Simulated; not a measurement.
# Relaxation around Ca on the Li site in LiF

Ca on the Li site in LiF, a crystal with space group Fm3̄m: neutral, in a supercell of 54 atoms whose total spin moment was set to 1 μB. The atoms were relaxed with PBEsol.

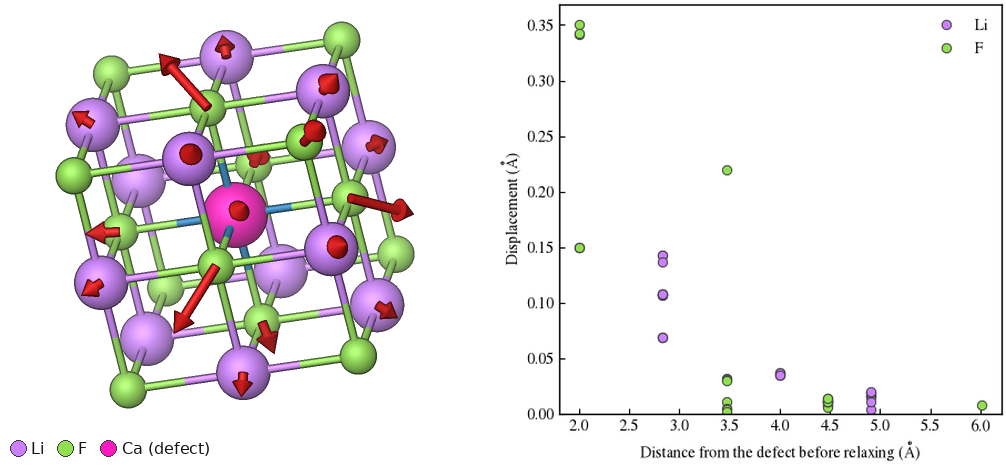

Left: the surroundings of the defect before relaxing, with arrows 4 times as long as the displacements. Right: how far each other atom moves.

The nearest neighbours of the Ca atom are six F. Their distance from it grows from 2.00 to 2.19 Å on average. They don't all do so alike: afterwards they lie between 2.16 and 2.22 Å away. Ca itself leaves the site's centre by 0.12 Å. The largest displacement of another atom is 0.35 Å; beyond 4.2 Å, half the shortest distance between a defect and its periodic image, no atom moves by more than 0.02 Å.

Run time: 93 s on 4 threads of Arm Neoverse V2, shared host (relaxation of atoms, PBEsol, spin-polarised, Li26CaF27, 54 atoms, k-mesh 1×1×1, cutoff 420 eV).
